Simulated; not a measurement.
# BN (P6_3mc): H_i (6-fold void), q = 0

How does the lattice of BN (P6_3mc) respond to H_i (6-fold void) at charge 0, and which states lie at the filling edge? The model is a cell of 128 host atoms with 1 H put in.

Method: plane-wave PAW DFT, r2SCAN; relaxation and single points of a defect supercell.

## Step 1: The starting structure

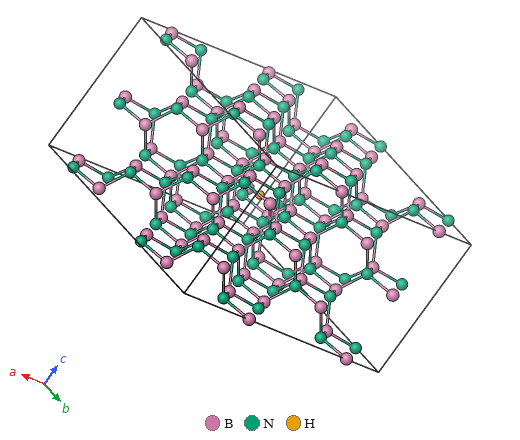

The starting structure, seen from a free direction (boron pink, nitrogen teal, hydrogen orange). Some periodic images of atoms are drawn too.

The cell holds 129 atoms: 64 B, 64 N and 1 H. Cell: a = 12.182 Å, b = 12.182 Å, c = 9.832 Å, α = 126.2°, β = 126.2°, γ = 92.6°. It derives from BN (space group P6_3mc). Nearest the centre at fractional (0.047, 0.047, 0.000): H129 at 0.00 Å, B116 at 1.67 Å, N58 at 1.67 Å, B1 at 1.67 Å, N11 at 1.67 Å, B67 at 1.67 Å, N9 at 1.67 Å, B87 at 1.97 Å.

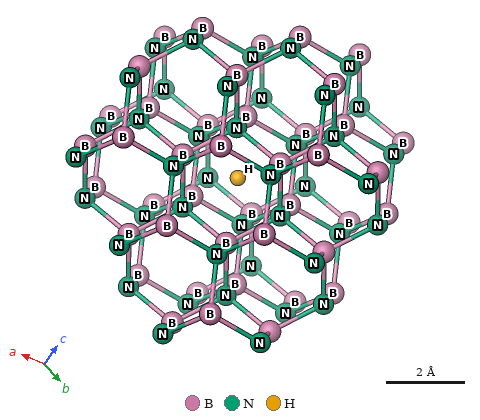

The atoms within 5 Å of the centre.

Screening for the image-charge correction: ε∞ = (4.59, 4.59, 4.76), ε0 = (6.67, 6.67, 7.23), computed on the host (DFPT, PBEsol, on the r2SCAN cell), and a cell off the functional's own equilibrium shifts the ionic part.

The cell's shortest repeat is 9.8 Å.

The total moment is held at 1 μB.

## Step 2: Geometry, r2SCAN

Each atom starts 0.05 Å or so off its site in a random direction: a symmetric start keeps its symmetry, and would miss off-centre moves and Jahn–Teller distortions. Forces are taken at one point at (¼, ¼, ¼). The electron count is odd, so at least one spin is unpaired; this run locks the moment at 1 μB.

File q0_M1.relax/input.yaml:

```yaml
crystal:
  lattice:
    - [-3.81497882, 2.20257905, 4.20687859]
    - [3.81497882, -2.20257905, 4.20687859]
    - [1.27165961, 2.20257905, -4.20687859]
  atoms:
    - { symbol: B, position: [0.33368227, 0.16701561, 0.5] }
    - { symbol: B, position: [0.33368227, 0.66701561, 0.0] }
    - { symbol: B, position: [0.83368227, 0.16701561, 0.0] }
    - { symbol: B, position: [0.83368227, 0.66701561, 0.5] }
    - { symbol: B, position: [0.41701561, 0.08368227, 0.0] }
    - { symbol: B, position: [0.41701561, 0.58368227, 0.5] }
    - { symbol: B, position: [0.91701561, 0.08368227, 0.5] }
    - { symbol: B, position: [0.91701561, 0.58368227, 0.0] }
    - { symbol: "N", position: [0.02098439, 0.35431773, 0.0] }
    - { symbol: "N", position: [0.02098439, 0.85431773, 0.5] }
    - { symbol: "N", position: [0.52098439, 0.35431773, 0.5] }
    - { symbol: "N", position: [0.52098439, 0.85431773, 0.0] }
    - { symbol: "N", position: [0.10431773, 0.27098439, 0.5] }
    - { symbol: "N", position: [0.10431773, 0.77098439, 0.0] }
    - { symbol: "N", position: [0.60431773, 0.27098439, 0.0] }
    - { symbol: "N", position: [0.60431773, 0.77098439, 0.5] }
  supercell: [2, 2, 2]
  defects: [{ interstitial: { symbol: H, position: [0.047, 0.047, 0.0] } }]
basis:
  ecutwfc: 500
  xc_grid: 2
hamiltonian:
  xc: r2scan
  pseudopotentials: { kind: paw, paw: { folder: soft_1 } }
kpoints:
  mp_grid: { grid: [1, 1, 1], shift: [0.25, 0.25, 0.25] }
magnetization:
  spin_polarized: true
  initial_magnetization: 1
  spin_locking: { lock_magnetization: hard }
scf:
  occupations: { method: fixed }
  max_iter: 80
output:
  forces: true
  charged_corrections: { epsilon: [4.59, 4.59, 4.76], static_epsilon: [6.67, 6.67, 7.23] }
relax:
  f_tol: 0.02
  max_steps: 80
  random_displacement: { amplitude: 0.05, seed: 6601 }
checkpoint:
  write: "../q0_M1.relax.run"
  compress: false
  write_wavefunctions: true
  write_every: 100000
```

Run with:

```bash
> dft run input.yaml --threads 8 --pin off --max-ram 22609MiB --backend cpu --events-out ev --progress --plain --runs-dir out
```

Numbers of over 12 decimals in the logs are rounded to 6 here.

The program printed:

```text
[... repeated set-up lines and file paths are left out, and long positions are rounded to six places ...]
Warning: This run holds its total moment fixed (magnetization.spin_locking.lock_magnetization: hard) and mixes its density by anderson or broyden (scf.mixing.algorithm, typed or taken by auto). [...]
Engine: dft, aarch64-unknown-linux-gnu
Pseudopotentials: kind: paw
Pseudopotential: B, paw, valence charge 3, recommended cutoff 500 eV (meta_gga), soft_1/B.paw
Pseudopotential: N, paw, valence charge 5, recommended cutoff 500 eV (meta_gga), soft_1/N.paw
Pseudopotential: H, paw, valence charge 1, recommended cutoff 500 eV (meta_gga), soft_1/H.paw
Functional definition: r2SCAN
  parameter k0 = 0.174
  parameter k1 = 0.065
  parameter a1 = 4.9479
  exchange = r2scan_x(k0 = k0, k1 = k1, a1 = a1)
  correlation = r2scan_c
Crystal: 129 atoms, lattice volume = 754.123 Å³
Basis set: ecut = 500 eV, 19137 PW (Γ), exchange–correlation on 180×180×144 points (8 copies of the dense FFT grid, shifted against one another)
Bands: 386, of which v1, the nominal top of the filled ones, is band 257 counted from 1 (256 counted from 0)
Symmetry: 1 space group operations
k-points: 1
Non-local potential: B, projectors of the file, l = 0: 2, l = 1: 2, l = 2: 1
Non-local potential: N, projectors of the file, l = 0: 2, l = 1: 2, l = 2: 1
Non-local potential: H, projectors of the file, l = 0: 2, l = 1: 1
PAW form: soft (Blöchl's): semilocal exchange-correlation on the pseudo side does not see the compensation charge
PAW frozen core: B, regenerated for the run's functional (the file was generated under x = pbe(κ = 0.804, μ = 0.219515), c = pbe(β = 0.066725))
PAW frozen core: N, regenerated for the run's functional (the file was generated under x = pbe(κ = 0.804, μ = 0.219515), c = pbe(β = 0.066725))
PAW one-centre angular grid: B, 302 points (default); XC on 223 of its mesh's 2233 points in the sphere
PAW one-centre angular grid: N, 302 points (default); XC on 160 Gauss nodes
PAW one-centre angular grid: H, 302 points (default); XC on 160 Gauss nodes
Initial density: superposition of atomic densities (chi_scale 0.1, normalization cell, long waves kept (reshape's long-wave potential 0.06 eV rms))
Starting moments: Σ|m| = 1 μB on 129 of 129 sites
Initial wavefunctions: pseudopotential atomic-orbital guess
Functional: x = r2scan, c = r2scan; τ floored in thin density (d = 2e-4 eV/Å³)
SCF iter   1: F=—  HF=-34835.911655 eV  |F-HF|=—  |Δ(HF+E_count)|=         —  Δρ=7.34e-2 (↑7.34e-2 ↓7.33e-2)  dr2=1.31e2  dr2_τ=7.96e0  dr2_m=3.08e-1  M=1.000 μB ∫|m|=1.004 μB  β_m=1.20  ethr=3.10e-3  ⟨swp⟩=5.0  Hψ=2616  notcnv=0  defer=254
preconditioner: auto → Resta (q_TF=auto, 2.559 Å⁻¹)  ε∞=3.5  [insulator: Δε(μ)=3.879 eV  Ē_g=19.240 eV  n_scr=192 (ndim 8)  ℏωp=30.6 eV  f_vac=0.000  ε∞_Penn≈3.5]
spin=Collinear: Resta preconditioning applied to the charge; magnetization (m = ρ↑ − ρ↓) channel mixes plain (no charge-response kernel on spin).
SCF iter   2: F=—  HF=-34820.560877 eV  |F-HF|=—  |Δ(HF+E_count)|=    1.54e1  Δρ=4.66e-2 (↑4.65e-2 ↓4.66e-2)  dr2=4.99e1  dr2_τ=4.35e-1  dr2_m=6.91e-3  M=1.000 μB ∫|m|=1.141 μB  β_m=1.20  ethr=3.10e-3  ⟨swp⟩=3.0  Hψ=1306  notcnv=0  defer=251  κ⁻¹=1.0e0(r=1)
SCF iter   3: F=—  HF=-34818.940149 eV  |F-HF|=—  |Δ(HF+E_count)|=    1.62e0  Δρ=2.32e-2 (↑2.32e-2 ↓2.31e-2)  dr2=1.01e1  dr2_τ=7.66e-2  dr2_m=3.71e-3  M=1.000 μB ∫|m|=1.174 μB  β_m=1.20  ethr=3.10e-3  ⟨swp⟩=2.5  Hψ=1156  notcnv=0  defer=251  κ⁻¹=1.0e-1(r=2)
SCF iter   4: F=—  HF=-34819.749746 eV  |F-HF|=—  |Δ(HF+E_count)|=   8.10e-1  Δρ=1.28e-2 (↑1.28e-2 ↓1.28e-2)  dr2=2.96e0  dr2_τ=2.69e-2  dr2_m=4.22e-4  M=1.000 μB ∫|m|=1.160 μB  β_m=1.20  ethr=1.97e-3  ⟨swp⟩=2.5  Hψ=669  notcnv=0  defer=252  κ⁻¹=1.5e-2(r=3)
SCF iter   5: F=—  HF=-34819.740478 eV  |F-HF|=—  |Δ(HF+E_count)|=   9.27e-3  Δρ=1.97e-3 (↑1.93e-3 ↓1.97e-3)  dr2=3.70e-2  dr2_τ=2.11e-3  dr2_m=6.82e-4  M=1.000 μB ∫|m|=1.143 μB  β_m=1.20  ethr=5.77e-4  ⟨swp⟩=3.5  Hψ=984  notcnv=0  defer=255  κ⁻¹=2.8e-4(r=4)
SCF iter   6: F=—  HF=-34819.760536 eV  |F-HF|=—  |Δ(HF+E_count)|=   2.01e-2  Δρ=1.38e-3 (↑1.35e-3 ↓1.38e-3)  dr2=1.91e-2  dr2_τ=6.24e-4  dr2_m=4.16e-5  M=1.000 μB ∫|m|=1.131 μB  β_m=1.20  ethr=7.20e-6  ⟨swp⟩=3.0  Hψ=1046  notcnv=0  defer=255  κ⁻¹=7.5e-5(r=5)
SCF iter   7: F=—  HF=-34819.777230 eV  |F-HF|=—  |Δ(HF+E_count)|=   1.67e-2  Δρ=3.11e-4 (↑3.11e-4 ↓2.65e-4)  dr2=9.91e-4  dr2_τ=2.88e-5  dr2_m=5.03e-5  M=1.000 μB ∫|m|=1.131 μB  β_m=1.20  ethr=3.72e-6  ⟨swp⟩=2.5  Hψ=982  notcnv=0  defer=255  κ⁻¹=1.7e-5(r=6)
SCF iter   8: F=—  HF=-34819.777902 eV  |F-HF|=—  |Δ(HF+E_count)|=   6.72e-4  Δρ=1.08e-4 (↑1.08e-4 ↓1.06e-4)  dr2=1.87e-4  dr2_τ=3.58e-6  dr2_m=1.03e-6  M=1.000 μB ∫|m|=1.128 μB  β_m=1.20  ethr=1.93e-7  ⟨swp⟩=2.0  Hψ=1294  notcnv=0  defer=255  κ⁻¹=2.9e-6(r=7)
SCF iter   9: F=—  HF=-34819.777952 eV  |F-HF|=—  |Δ(HF+E_count)|=   4.93e-5  Δρ=4.88e-5 (↑4.60e-5 ↓4.88e-5)  dr2=3.16e-5  dr2_τ=1.07e-6  dr2_m=5.84e-7  M=1.000 μB ∫|m|=1.127 μB  β_m=1.20  ethr=3.64e-8  ⟨swp⟩=2.0  Hψ=915  notcnv=0  defer=255  κ⁻¹=5.0e-7(r=8)
SCF iter  10: F=-34819.777985 eV  HF=-34819.777977 eV  |F-HF|=7.77e-6  |Δ(HF+E_count)|=   2.57e-5  Δρ=2.37e-5 (↑2.29e-5 ↓2.37e-5)  dr2=6.75e-6  dr2_τ=2.65e-7  dr2_m=3.54e-8  M=1.000 μB ∫|m|=1.127 μB  ethr=1.95e-9  ⟨swp⟩=3.5  Hψ=1807  notcnv=0
SCF 1 converged in 10 iterations: F = -34819.777985 eV  dr2 = 6.75e-6
  greatest PAW one-centre occupation: 0.810 electrons in one spin orbital (limit 2), on the N atom at site 127 (counted from 0), in its partial waves of l = 0
relax step   1: F+E_penalty+E_count = -34819.77798522 eV  Δ(F+E_penalty+E_count) = +0.000e0 eV  max|allowed force component| = 2.690e0 eV/Å  Δτ_max = 0.0000 Å  (10 SCF iters, dr2 threshold 1.00e-5 eV, accepted)
[... the SCF cycles and remarks between the steps are left out from here to the last step ...]
relax step   2: F+E_penalty+E_count = -34824.33604179 eV  Δ(F+E_penalty+E_count) = -4.558e0 eV  max|allowed force component| = 1.318e0 eV/Å  Δτ_max = 0.0645 Å  (7 SCF iters, dr2 threshold 1.00e-4 eV, accepted)
relax step   3: F+E_penalty+E_count = -34825.63579946 eV  Δ(F+E_penalty+E_count) = -1.300e0 eV  max|allowed force component| = 1.064e-1 eV/Å  Δτ_max = 0.1053 Å  (7 SCF iters, dr2 threshold 1.00e-4 eV, accepted)
relax step   4: F+E_penalty+E_count = -34825.64054285 eV  Δ(F+E_penalty+E_count) = -4.743e-3 eV  max|allowed force component| = 3.752e-2 eV/Å  Δτ_max = 0.0042 Å  (6 SCF iters, dr2 threshold 7.07e-7 eV, accepted)
SCF iter   1: F=—  HF=-34825.640822 eV  |F-HF|=—  |Δ(HF+E_count)|=         —  Δρ=1.01e-4 (↑1.01e-4 ↓6.25e-5)  dr2=8.03e-5  dr2_τ=4.78e-5  dr2_m=2.12e-5  M=1.000 μB ∫|m|=1.132 μB  β_m=1.20  ethr=2.31e-7  ⟨swp⟩=4.5  Hψ=1458  notcnv=0  defer=255
SCF iter   2: F=—  HF=-34825.640817 eV  |F-HF|=—  |Δ(HF+E_count)|=   4.22e-6  Δρ=4.70e-5 (↑4.70e-5 ↓4.47e-5)  dr2=3.86e-5  dr2_τ=1.74e-7  dr2_m=2.06e-7  M=1.000 μB ∫|m|=1.132 μB  β_m=1.20  ethr=1.57e-8  ⟨swp⟩=3.0  Hψ=1304  notcnv=0  defer=247  κ⁻¹=1.0e0(r=1)
SCF iter   3: F=—  HF=-34825.640824 eV  |F-HF|=—  |Δ(HF+E_count)|=   6.92e-6  Δρ=2.98e-5 (↑2.92e-5 ↓2.98e-5)  dr2=1.49e-5  dr2_τ=7.53e-8  dr2_m=2.99e-8  M=1.000 μB ∫|m|=1.132 μB  β_m=1.20  ethr=7.52e-9  ⟨swp⟩=2.0  Hψ=912  notcnv=0  defer=247  κ⁻¹=7.3e-2(r=2)
SCF iter   4: F=—  HF=-34825.640830 eV  |F-HF|=—  |Δ(HF+E_count)|=   5.39e-6  Δρ=8.58e-6 (↑6.53e-6 ↓8.58e-6)  dr2=9.14e-7  dr2_τ=8.15e-9  dr2_m=3.39e-8  M=1.000 μB ∫|m|=1.132 μB  β_m=1.20  ethr=2.91e-9  ⟨swp⟩=2.0  Hψ=976  notcnv=0  defer=247  κ⁻¹=6.3e-3(r=3)
SCF iter   5: F=—  HF=-34825.640831 eV  |F-HF|=—  |Δ(HF+E_count)|=   1.30e-6  Δρ=4.13e-6 (↑4.09e-6 ↓4.13e-6)  dr2=3.32e-7  dr2_τ=2.10e-9  dr2_m=2.49e-9  M=1.000 μB ∫|m|=1.132 μB  β_m=1.20  ethr=1.78e-10  ⟨swp⟩=2.0  Hψ=1036  notcnv=0  defer=247  κ⁻¹=2.0e-3(r=4)
SCF iter   6: F=-34825.640831 eV  HF=-34825.640831 eV  |F-HF|=7.19e-9  |Δ(HF+E_count)|=   1.68e-7  Δρ=1.67e-6 (↑1.67e-6 ↓1.37e-6)  dr2=3.95e-8  dr2_τ=4.98e-10  dr2_m=9.70e-10  M=1.000 μB ∫|m|=1.132 μB  ethr=1.95e-11  ⟨swp⟩=1.5  Hψ=2012  notcnv=0
SCF 5 converged in 6 iterations: F = -34825.640831 eV  dr2 = 3.95e-8
relax step   5: F+E_penalty+E_count = -34825.64083112 eV  Δ(F+E_penalty+E_count) = -2.883e-4 eV  max|allowed force component| = 1.954e-2 eV/Å  Δτ_max = 0.0035 Å  (6 SCF iters, accepted)
NSCF: frozen V_eff on 1 k-points
the band table was solved once a step of the walk had ended and its energy, with any forces and stress, was formed, with the checks that follow a solve (4051 applications of the Hamiltonian). They found nothing against the state; [...]
iter 1 solved again at ethr=7.70e-12 eV; its pass at ethr=3.10e-3 eV (dr2=3.95e-8 eV) is discarded
SCF iter   1: F=—  HF=-34825.640831 eV  |F-HF|=—  |Δ(HF+E_count)|=         —  Δρ=1.67e-6 (↑1.67e-6 ↓1.37e-6)  dr2=3.95e-8  dr2_τ=4.99e-10  dr2_m=9.71e-10  M=1.000 μB ∫|m|=1.132 μB  β_m=1.20  ethr=7.70e-12  ⟨swp⟩=1.0  Hψ=2142  notcnv=0
SCF iter   2: F=-34825.640831 eV  HF=-34825.640831 eV  |F-HF|=5.77e-9  |Δ(HF+E_count)|=   5.70e-9  Δρ=1.12e-6 (↑1.12e-6 ↓1.10e-6)  dr2=2.13e-8  dr2_τ=1.85e-10  dr2_m=3.45e-11  M=1.000 μB ∫|m|=1.132 μB  ethr=7.70e-12  ⟨swp⟩=3.0  Hψ=1295  notcnv=0
SCF 6 converged in 2 iterations: F = -34825.640831 eV  dr2 = 2.13e-8
NSCF: frozen V_eff on 1 k-points
the band table was solved once a step of the walk had ended and its energy, with any forces and stress, was formed, with the checks that follow a solve (2411 applications of the Hamiltonian). They found nothing against the state; [...]
SCF converged after 2 iterations
Stability not checked: this state was not tested for a lower state beside it, because the mixer in use, unlike msr1, does not test its closes by its own steps (another_mixer; see scf.mixing.algorithm and scf.lower_state_search)
Magnetization: 1.0000 μB (257.0000 up, 256.0000 down)
Absolute magnetization: 1.1340 μB (∫|ρ↑−ρ↓|, with the PAW one-centre terms)
Spin contamination: 0.0038 ħ² per cell (⟨S²⟩ above its minimum at these occupations)
Per-site moments (μB) at R_I (Å): [(-0.00249141, 0.645927), (0.000233069, 0.643769), (1.0888085847351646e-5, 0.643296), [... 126 left out ...]
Free energy (F): -34825.640831 eV
Harris-Foulkes:  -34825.640831 eV  (|F-HF|=5.77e-9)
Internal energy: -34825.640831 eV  (E = F + TS)
E sigma→0 (E₀):  -34825.640831 eV
Fermi energy:    12.856850 (↑ 12.856850, ↓ 10.730833) eV
--- Per-component energies (eV) ---
  E_band       = 1426.401687
  E_kinetic    = 11804.575533
  E_local      = -10185.753697  (includes V_loc(G=0)·N_el)
  E_nonlocal   = 2667.874362
  E_hartree    = 3185.860029
  E_xc         = -5899.294671
  E_vxc        = -8122.749125  (∫ρ·V_xc dr)
  E_paw        = -13430.053557  (= ΣΔE_a)
  E_vpaw       = -1552.426476  (= ΣTr[D̂ρ^β])
  E_aug_tail   = 0.001348  (compensation charges beyond the density's cutoff)
  E_vtau       = 443.159719  (kinetic-family band-sum trace: ∫τ·v_τ [+ j·A + Jᵃ·Aᵃ] dr)
  E_ewald      = -22965.777728
  E_core_change = -3.072450  (= ΣΔE_core)
  E_smearing   = -0.000000  (= −TS)
  E_closure    = -0.000000  (closes the sum)
  Σ components = -34825.640831   (vs F -34825.640831, Δ=0.00e0)
--- Forces (eV/Å), atoms counted from 1 ---
  atom   1  B      0.00030308    -0.00392678     0.01189588
  atom   2  B      0.00064064    -0.00120616     0.00072398
  [... 3 atoms left out ...]
  atom   6  B     -0.00040416    -0.00070008     0.00039305
  [... 2 atoms left out ...]
  atom   9  N     -0.00116480     0.00087420    -0.00136161
  [... 1 atom left out ...]
  atom  11  N      0.00101848     0.00032250    -0.00236549
  [... 1 atom left out ...]
  atom  13  N      0.00217239    -0.00002759    -0.00037693
  [... 44 atoms left out ...]
  atom  58  N      0.00067786     0.00149266    -0.00189157
  [... 8 atoms left out ...]
  atom  67  B      0.00336764    -0.00207613     0.00665527
  [... 19 atoms left out ...]
  atom  87  B      0.00247578     0.00161794    -0.00037639
  [... 28 atoms left out ...]
  atom 116  B      0.00768395     0.00429082     0.01060274
  [... 12 atoms left out ...]
  atom 129  H     -0.00680963     0.00157578    -0.01961793
  max |Σ_I F_I| component: 2.12e-3 eV/Å
--- Band table (eV) ---
  k-point 0 ↑: bands = ["-9.8928", "-9.8468", "-9.2135", "-9.1631", [... 378 left out ...] "23.8794", "23.8965", "24.1470", "24.1630"]
  k-point 0 ↓: bands = ["-9.8601", "-9.8434", "-9.1752", "-9.1564", [... 378 left out ...] "23.8850", "23.9068", "24.1750", "24.1769"]
--- Relaxed structure (5 steps of the walk, 5 accepted, 0 SCFs on fresh bases) ---
  F+E_penalty+E_count = -34825.64083112 eV   max|allowed force component| = 1.954e-2 eV/Å
  atoms:
    - { symbol: B, position: [0.166487, 0.083455, 0.249673] }
    - { symbol: B, position: [0.167050, 0.334175, 0.000161] }
    [... 3 atoms left out ...]
    - { symbol: B, position: [0.210042, 0.294428, 0.252090] }
    [... 2 atoms left out ...]
    - { symbol: N, position: [0.010639, 0.179659, 0.000154] }
    [... 1 atom left out ...]
    - { symbol: N, position: [0.263832, 0.179567, 0.253294] }
    [... 1 atom left out ...]
    - { symbol: N, position: [0.052275, 0.137583, 0.254808] }
    [... 44 atoms left out ...]
    - { symbol: N, position: [0.010681, 0.926419, 0.747005] }
    [... 8 atoms left out ...]
    - { symbol: B, position: [0.916927, 0.083500, 0.000157] }
    [... 19 atoms left out ...]
    - { symbol: B, position: [0.958105, 0.042485, 0.748210] }
    [... 28 atoms left out ...]
    - { symbol: B, position: [0.916950, 0.833904, 0.750583] }
    [... 12 atoms left out ...]
    - { symbol: H, position: [0.036803, 0.037218, 0.000237] }
```

It took 5.9 min on 8 threads of Arm Neoverse V2, shared host; peak memory 4.8 GiB; 26 min of CPU time.

Relaxation path:

```
step  energy less that of the first step (eV)  largest force component (eV/Å)
   1                                   0.0000                          2.6898
   2                                  -4.5581                          1.3183
   3                                  -5.8578                          0.1064
   4                                  -5.8626                          0.0375
   5                                  -5.8628                          0.0195
```

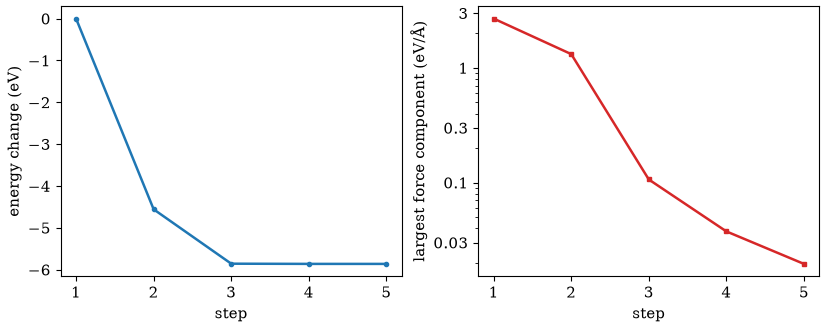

Energy and largest force along the relaxation.

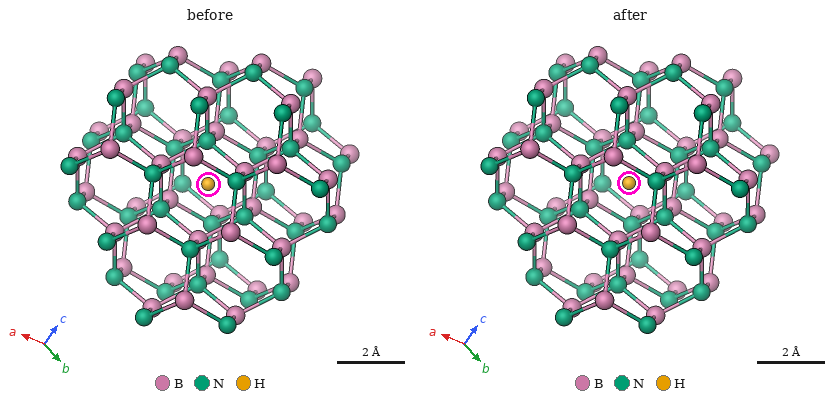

Before and after: the atoms that start within 5 Å of the centre. H129, which moves most, is ringed if it is among them.

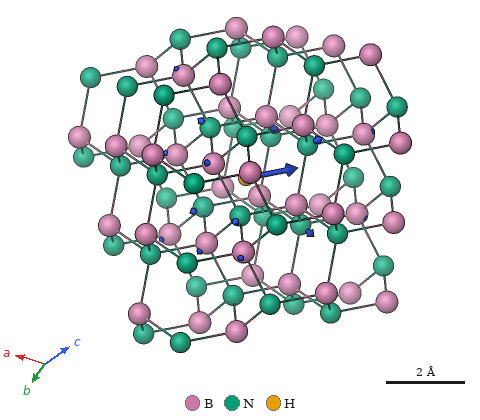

Displacements in the relaxation from the typed sites near the centre, exaggerated, the mean shift taken out; the longest in the cell stands for 0.17 Å.

The atoms that moved most (Å, from the sites as typed, ahead of the random displacement, the mean shift of all atoms taken out):

| atom | dx | dy | dz | length |
| --- | --- | --- | --- | --- |
| H129 | 0.001 | 0.000 | -0.172 | 0.172 |
| N13 | 0.025 | 0.013 | -0.023 | 0.036 |
| N128 | 0.001 | -0.028 | -0.023 | 0.036 |
| N46 | -0.023 | 0.013 | -0.023 | 0.035 |
| N11 | -0.001 | 0.019 | 0.019 | 0.027 |
| N58 | -0.017 | -0.008 | 0.019 | 0.027 |
| N9 | 0.016 | -0.009 | 0.019 | 0.027 |
| B87 | 0.001 | -0.012 | 0.016 | 0.020 |

The largest force component ends at 0.0195 eV/Å, within the tolerance of 0.02 eV/Å. The energy fell by 5.86 eV, counted from the randomly displaced start.

Neighbours of H129 at the end:

| atom | distance (Å) |
| --- | --- |
| B67 | 1.589 |
| B1 | 1.592 |
| B116 | 1.592 |
| N9 | 1.779 |
| N11 | 1.781 |
| N58 | 1.781 |
| N13 | 1.897 |
| N46 | 1.897 |
| N128 | 1.898 |

(Part 1 of 2 ends here.)

[Logs are printed without paths, hosts, clocks, repeated set-up lines and the standing remarks that a program may print on its own settings, such as how far it seeks lower states.]

[Hosts, paths, dates, database ids (printed as entryN), source tags and the programs' standing remarks are cut or masked in the printed files.]

[A defect's name tells the site on which it was built; relaxed atoms can leave that site.]

[For some hosts the program warned that the k-mesh of the response run may be too coarse for force constants and the static dielectric constant; such warnings are not shown here.]
